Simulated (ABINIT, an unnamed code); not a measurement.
# GaAs (F-43m): G0W0 with ABINIT, start to end, part 3 of 3

Aim: the G0W0 gap of GaAs (F-43m) on PBE, step by step.

ABINIT 10.8.3; PBE and many-body steps on it, plane waves. Known limits of the many-body steps: not at the basis limit; screening runs away on this mesh; no spin-orbit coupling; coarse k mesh.

So far. Step 4 (Empty states on the mesh, 4×4×4 mesh, 68 bands): On this mesh the gap is 0.508 eV. Step 5 (Screening, 4×4×4 mesh, 62 bands, screening to 119.7 eV): Local fields lower ε∞ by 6 %. The value itself is an artefact of the mesh, where one narrow direct gap carries too much weight.

### 6. Self-energy, 4×4×4 mesh, 62 bands, screening to 119.7 eV

The self-energy is evaluated for the states that the input lists, and the levels follow from it, in one-shot runs by the linearised quasiparticle equation.

This step: G0W0 on PBE, plane waves, norm-conserving pseudopotentials.

run.abi

```
acell 3*1.0 Angstrom
rprim 
  0.000000000000 2.826850000000 2.826850000000
  2.826850000000 0.000000000000 2.826850000000
  2.826850000000 2.826850000000 0.000000000000
ntypat 2
znucl 31 33
natom 2
typat 1 2
xred 
  0.000000000000 0.000000000000 0.000000000000
  0.250000000000 0.250000000000 0.250000000000
pp_dirpath "pseudos"
pseudos "Ga.upf, As.upf"
ecut 45
ngkpt 4 4 4
nshiftk 1
shiftk 0 0 0
kptopt 1
chksymbreak 0
istwfk *1
occopt 1
irdwfk 1
optdriver 4
nband 62
gwcalctyp 0
ecutsigx 45
symsigma 1
nkptgw 1
kptgw 
  0.0000000000 0.0000000000 0.0000000000
bdgw 
  20 26
ecuteps 4.4
irdscr 1
ppmodel 1
indata_prefix "in"
outdata_prefix "out"
tmpdata_prefix "tmp"
```

On the command line:

```sh
$ OMP_NUM_THREADS=1 mpirun -n 4 abinit run.abi > log
```

Numbers of over 12 decimals in the logs are rounded to 6 here.

Output:

```text
.Version 10.8.3 of ABINIT. v10.8.2 released Aug 2026.

 Symmetries : space group F-4 3 m (#216); Bravais cF (face-center cubic)
[... echo of the input left out ...]
== DATASET  1 ==================================================================
-   mpi_nproc: 4, omp_nthreads: 1 (-1 if OMP is not activated)

--- !DatasetInfo
iteration_state: {dtset: 1, }
dimensions: {natom: 2, nkpt: 8, mband: 62, nsppol: 1, nspinor: 1, nspden: 1, mpw: 4477, }
cutoff_energies: {ecut:  45.0, pawecutdg:  -1.0, }
electrons: {nelect:   4.40000000E+01, charge:   0.00000000E+00, occopt:   1.00000000E+00, tsmear:   1.00000000E-02, }

 SIGMA: Calculation of the GW corrections

 Based on a program developped by R.W. Godby, V. Olevano, G. Onida, and L. Reining.
 Incorporated in ABINIT by V. Olevano, G.-M. Rignanese, and M. Torrent.
.Using double precision arithmetic ; gwpc =  8

[... cell and pseudopotentials left out ...]
--------------------------------------------------------------------------------

 ==== K-mesh for the wavefunctions ====
 Number of points in the irreducible wedge :     8
[... list of points left out ...]
 Together with 24 symmetry operations and time-reversal symmetry
 yields    64 points in the full Brillouin Zone.

 ==== Q-mesh for screening function ====
 Number of points in the irreducible wedge :     8
[... list of points left out ...]
 Together with 24 symmetry operations and time-reversal symmetry
 yields    64 points in the full Brillouin Zone.

 vcoul_init : cutoff-mode = AUXILIARY_FUNCTION
 q-points for optical limit:   1
     1)      0.000010    0.000020    0.000030
 setmesh: FFT mesh size selected  =    45x   45x   45
          total number of points  =        91125

 Number of electrons calculated from density =   44.0000; Expected =   44.0000
 average of density, n =  0.144317
 r_s =    1.1827
 omega_plasma =   36.6450 [eV]

 === KS Band Gaps ===
  >>>> For spin  1
   Minimum direct gap =   0.5078 [eV], located at k-point      :   0.0000  0.0000  0.0000
   Fundamental gap    =   0.5078 [eV], Top of valence bands at :   0.0000  0.0000  0.0000
                                       Bottom of conduction at :   0.0000  0.0000  0.0000
 SIGMA fundamental parameters:
 PLASMON POLE MODEL  1
 number of plane-waves for SigmaX                 4477
 number of plane-waves for SigmaC and W            137
 number of plane-waves for wavefunctions          4477
 number of bands                                    62
 number of independent spin polarizations            1
 number of spinorial components                      1
 number of k-points in IBZ                           8
 number of q-points in IBZ                           8
 number of symmetry operations                      24
 number of k-points in BZ                           64
 number of q-points in BZ                           64
 number of frequencies for dSigma/dE                 9
 frequency step for dSigma/dE [eV]                0.25
 number of omega for Sigma on real axis              0
 max omega for Sigma on real axis  [eV]           0.00
 zcut for avoiding poles [eV]                     0.10

 EPSILON^-1 parameters (SCR file):
 dimension of the eps^-1 matrix on file            137
 dimension of the eps^-1 matrix used               137
 number of plane-waves for wavefunctions          4477
 number of bands                                    62
 number of q-points in IBZ                           8
 number of frequencies                               2
 number of real frequencies                          1
 number of imag frequencies                          1

 matrix elements of self-energy operator (all in [eV])

 Perturbative Calculation

--- !SelfEnergy_ee
iteration_state: {dtset: 1, }
kpoint     : [   0.000,    0.000,    0.000, ]
spin       : 1
KS_gap     :    0.508
QP_gap     :    1.174
Delta_QP_KS:    0.666
data: !SigmaeeData |
     Band     E0 <VxcDFT>   SigX SigC(E0)      Z dSigC/dE  Sig(E)    E-E0       E
       20   5.666 -14.357 -16.013   1.575   0.797  -0.254 -14.422  -0.065   5.601
       21   5.666 -14.357 -16.013   1.575   0.797  -0.254 -14.422  -0.065   5.601
       22   5.666 -14.357 -16.013   1.575   0.797  -0.254 -14.422  -0.065   5.601
       23   6.174 -14.700 -10.607  -3.343   0.802  -0.247 -14.099   0.601   6.775
       24   9.403 -11.528  -7.015  -3.983   0.800  -0.250 -11.104   0.424   9.827
       25   9.403 -11.528  -7.015  -3.983   0.800  -0.250 -11.104   0.424   9.827
       26   9.403 -11.528  -7.015  -3.983   0.800  -0.250 -11.104   0.424   9.827

== END DATASET(S) ==============================================================
================================================================================

 -outvars: echo values of variables after computation  --------
           etotal      0.0000000000E+00
            nband          62
             nkpt           8
          spgroup         216
 [... the other variables as echoed above ...]

 Calculation completed.
```

Numbers from this step:

| Property | Result |
| --- | --- |
| G0W0 gap on the points computed | 1.174 eV |
| starting gap on the mesh | 0.5078 eV |
| k of the valence top | 0, 0, 0 |
| k of the conduction bottom | 0, 0, 0 |
| Z at the valence top | 0.797 |
| Z at the conduction bottom | 0.802 |
| least direct G0W0 gap on the computed points | 1.174 eV |

The gap on the mesh goes from 0.51 eV to 1.17 eV, a correction of +0.67 eV.

Limits: finite bands, cutoff and mesh; no spin-orbit coupling; coarse k mesh. v1 is the top filled band, c1 the lowest empty one. Levels before and after the correction, in eV, zero at the valence-band top of each column:

```
           conduction bottom  valence top
Kohn-Sham               0.51         0.00
     G0W0               1.17         0.00
```

```
             level  energy (eV)
Kohn-Sham  Γ v3-v1        0.000
Kohn-Sham     Γ c1        0.508
Kohn-Sham  Γ c2-c4        3.737
     G0W0  Γ v3-v1        0.000
     G0W0     Γ c1        1.174
     G0W0  Γ c2-c4        4.226
```

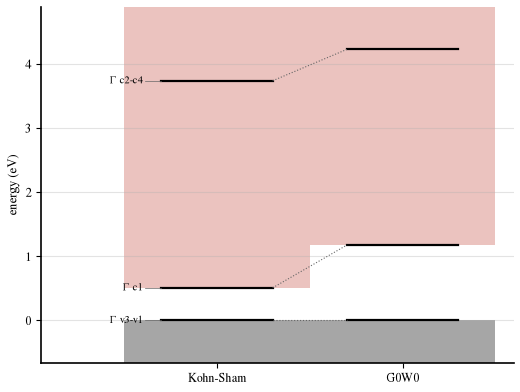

Levels before and after the correction. Shaded: valence and conduction bands.

### 8. Results

| Property | Result |
| --- | --- |
| PBE gap | 0.51 eV, direct |
| G0W0 gap on the mesh | 1.17 eV |
| GW settings | 4×4×4 mesh, 62 bands, screening to 119.7 eV, Godby-Needs plasmon pole |
| known limits | not at the basis limit; screening runs away on this mesh; no spin-orbit coupling; coarse k mesh |

In words: G0W0 moves the gap on the mesh from 0.51 eV to 1.17 eV (+0.67 eV), with Z of 0.80 and 0.80 at the edges. Local fields lower the RPA ε∞ on this mesh from 149.54 to 139.90; a Γ-centred mesh this coarse tends to raise both, most where the direct gap is narrow, while a short band sum lowers them. Only 1 of the mesh's irreducible points was corrected, so a valley elsewhere could overtake. Against experiment, by G0W0@PBE: the direct gap of 1.17 eV lies −0.34 eV from the measured 1.51 eV (exciton, 77 K, 2020); the direct gap of 1.17 eV lies −0.25 eV from the measured 1.42 eV (exciton, 300 K, 2014); the direct gap of 1.17 eV lies −0.24 eV from the measured 1.412 ± 0.01 eV (direct, 300 K, 2008); the direct gap of 1.17 eV lies −0.24 eV from the measured 1.418 ± 0.005 eV (direct, 300 K, 2008). An exciton line or allowed optical edge lies below the quasiparticle gap by the binding energy; a forbidden edge can push the onset above it. The calculation has static nuclei and no excitons; a measured gap holds zero-point and thermal motion, which mostly lowers it. Bands and cutoff are finite, so the gap is not at the basis limit. The miss can reach some tenths of an eV and take either sign; the mesh is an error of its own. In the G0W0 run levels were corrected at 1 k point alone, so a gap called «on the mesh» is the least over those, and an edge elsewhere would be missed. The 4×4×4 mesh is coarse for this cell, which bears on the long-range parts of exchange and screening. On this mesh the RPA ε∞ passes 90, more than nearly any semiconductor shows; a coarse mesh does this where one point with a narrow direct gap carries much weight. The screening is then too strong, and the G0W0 gap should not be taken as the material's. The many-body steps are scalar-relativistic: spin-orbit coupling is not in them.

[Paths, hosts, dates, memory and timing lines, banners, echoed tables and standing remarks are left out of the program output.]

[Logs are printed without paths, hosts, clocks, repeated set-up lines and the standing remarks that a program may print on its own settings, such as how far it seeks lower states.]

[Runs of the session that timed out or met a known fault of the program may be left out.]

[Hosts, paths, dates, database ids (printed as entryN), source tags and the programs' standing remarks are cut or masked in the printed files.]

[G0W0 gaps are taken among the corrected bands and points alone; a level outside them can change the order at an edge.]

[Where the unnamed code stands beside ABINIT at settings called matched, ABINIT's density can come from a denser mesh and the files from another edition; pairs whose starting gaps differed by over 0.03 eV were left out, so agreement reads better than it is.]
